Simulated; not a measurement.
# Geometry relaxation, with input and output: Gd3ScCo4C4 (part 1 of 6)

- system: Gd3ScCo4C4 (12 atoms in the cell)
- method: DFT PBEsol, scalar-relativistic, plane waves, PAW, spin-polarised

The structure derives from a Materials Project entry. It belongs to a series of runs on one base structure; here: 3 Gd, 1 Sc on the 4 sites of Gd, cell and atoms relaxed. Figures and captions count atoms from 1; the log counts them from 0 in places.

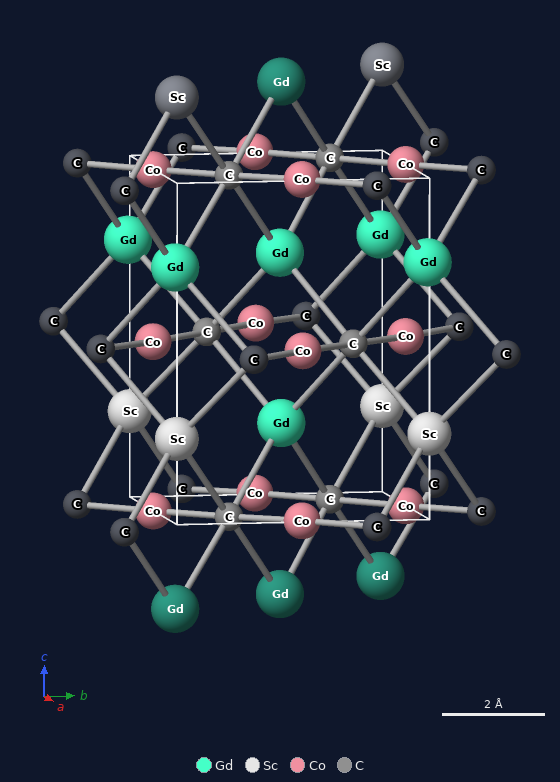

Fig. 1: The structure as given in the input (ball-and-stick view of the cell of the calculation, seen slightly off an axis; neighbours outside the cell are drawn fainter). An atom can appear more than once, as a periodic image. Near neighbours in the periodic cell (some may lie outside the picture): Gd has 4 C at 2.42 to 2.51 Å; Sc has 4 C at 2.44 to 2.47 Å; Co has 2 C at 1.73 to 1.85 Å; C has 2 Co at 1.73 to 1.85 Å, 3 Gd at 2.42 to 2.51 Å and 1 Sc at 2.44 to 2.47 Å.

### The input
```yaml
crystal:
  lattice:
    - [3.5680745407, -3.5680745407, 0.0]
    - [3.5680745407, 3.5680745407, 0.0]
    - [0.0, 0.0, 6.7467202809]
  atoms:
    - { symbol: Gd, position: [0.501828111, 0.5004356578, 0.7486731479], spin: -7.0 }
    - { symbol: Gd, position: [-0.0006088098, -0.0072997191, 0.7536038442], spin: -7.0 }
    - { symbol: Gd, position: [0.5019761218, 0.5059262413, 0.2497010874], spin: 7.0 }
    - { symbol: Sc, position: [0.0012108763, -0.0009544072, 0.2514660367] }
    - { symbol: Co, position: [-0.0010701269, 0.495429889, 0.0037183114], spin: -0.31 }
    - { symbol: Co, position: [0.502206595, -0.0011847007, -0.0003064277], spin: -0.31 }
    - { symbol: Co, position: [0.0046789302, 0.4975852558, 0.5020208672], spin: 0.31 }
    - { symbol: Co, position: [0.493032551, -0.0003395019, 0.4949991386], spin: 0.31 }
    - { symbol: C, position: [0.2504336078, 0.2578151987, 0.4999384718] }
    - { symbol: C, position: [0.7563978429, 0.7433822936, 0.4989263968] }
    - { symbol: C, position: [0.2492734597, 0.7454020939, 0.0022274242] }
    - { symbol: C, position: [0.7548530634, 0.2515754934, -0.0001470417] }
basis:
  ecutwfc: 420
kpoints:
  mp_grid: { grid: [4, 4, 4] }
hamiltonian:
  xc: pbesol
scf:
  occupations: { method: gaussian, width: 0.05 }
  lower_state_search: "off"
output:
  forces: true
  stress: true
  eigenvalues: true
  populations: true
  hubbard: { sites: [{ species: Gd, l: f }] }
magnetization:
  spin_polarized: true
relax:
  adjacent_minimum: "off"
  f_tol: 0.03
  max_steps: 45
  cell: { stress_tol: 0.2 }
```

Launch command:
```bash
dft run input.yaml --threads 8 --pin off --max-ram 14336MiB --backend cpu --events-out ev --progress --plain --runs-dir out
```

### The program's output
```
Gd: projections on atomic orbitals take those of the free atom [Kr 4d10] 4f7 5s2 5p6 5d1 6s2, of charge +0.00 (hamiltonian.pseudopotentials.projection_atoms); the dataset's partial waves leave at most 2.5e-4 of an orbital's norm unspanned inside its sphere
Engine: dft, x86_64-unknown-linux-gnu
Pseudopotentials: kind: paw
Pseudopotential: Gd, paw, valence charge 18, recommended cutoff 420 eV (normal), Gd.paw
Pseudopotential: Sc, paw, valence charge 11, recommended cutoff 420 eV (normal), Sc.paw
Pseudopotential: Co, paw, valence charge 17, recommended cutoff 420 eV (normal), Co.paw
Pseudopotential: C, paw, valence charge 4, recommended cutoff 420 eV (normal), C.paw
Functional definition: PBEsol
  exchange = pbesol_x
  correlation = pbesol_c
Crystal: 12 atoms, lattice volume = 171.787 Å³
Basis set: ecut = 420 eV, 3355 PW (Γ), exchange–correlation on 72×72×96 points (8 copies of the dense FFT grid, shifted against one another)
Bands: 103, of which v1, the nominal top of the filled ones, is band 75 counted from 1 (74 counted from 0)
Symmetry: 1 space group operations
Space group: P1 (ITA 1), of the structure as read, at distance tolerance 5.6e-5 Å
Magnetic group: BNS 1.1 (UNI 1), of the structure as read, at distance tolerance 5.6e-5 Å
k-points: 36 of 64 (time reversal used)
Non-local potential: Gd, projectors of the file, l = 0: 3, l = 1: 2, l = 2: 2, l = 3: 3
Non-local potential: Sc, projectors of the file, l = 0: 3, l = 1: 2, l = 2: 3, l = 3: 1
Non-local potential: Co, projectors of the file, l = 0: 3, l = 1: 2, l = 2: 3, l = 3: 1
Non-local potential: C, projectors of the file, l = 0: 2, l = 1: 2, l = 2: 1
PAW form: soft (Blöchl's): semilocal exchange-correlation on the pseudo side does not see the compensation charge
PAW frozen core: Gd, regenerated for the run's functional, and the local potential with it (the file was generated under x = pbe(κ = 0.804, μ = 0.2195149727645171), c = pbe(β = 0.06672455060314922))
PAW frozen core: Sc, regenerated for the run's functional, and the local potential with it (the file was generated under x = pbe(κ = 0.804, μ = 0.2195149727645171), c = pbe(β = 0.06672455060314922))
PAW frozen core: Co, regenerated for the run's functional, and the local potential with it (the file was generated under x = pbe(κ = 0.804, μ = 0.2195149727645171), c = pbe(β = 0.06672455060314922))
PAW frozen core: C, regenerated for the run's functional, and the local potential with it (the file was generated under x = pbe(κ = 0.804, μ = 0.2195149727645171), c = pbe(β = 0.06672455060314922))
PAW one-centre angular grid: Gd, 590 points (default); XC on 64 Gauss nodes
PAW one-centre angular grid: Sc, 590 points (default); XC on 64 Gauss nodes
PAW one-centre angular grid: Co, 590 points (default); XC on 64 Gauss nodes
PAW one-centre angular grid: C, 110 points (default); XC on 64 Gauss nodes
Initial density: superposition of atomic densities (chi_scale 0.1, normalization cell, long waves kept (reshape's long-wave potential 0.04 eV rms))
Starting moments: Σ|m| = 22.24 μB on 7 of 12 sites
Initial wavefunctions: pseudopotential atomic-orbital guess
Functional: x = pbesol(κ = 0.804, μ = 0.12345679012345678), c = pbesol(β = 0.046)
```

Cost: the PBEsol cell relaxation behind this (12 atoms in its input) took 3.6 min of wall time on 8 threads of Intel Xeon Platinum 8559C (Emerald Rapids), with a peak memory of 3.9 GiB. The host was shared, so the time is rough. The program was a development build.
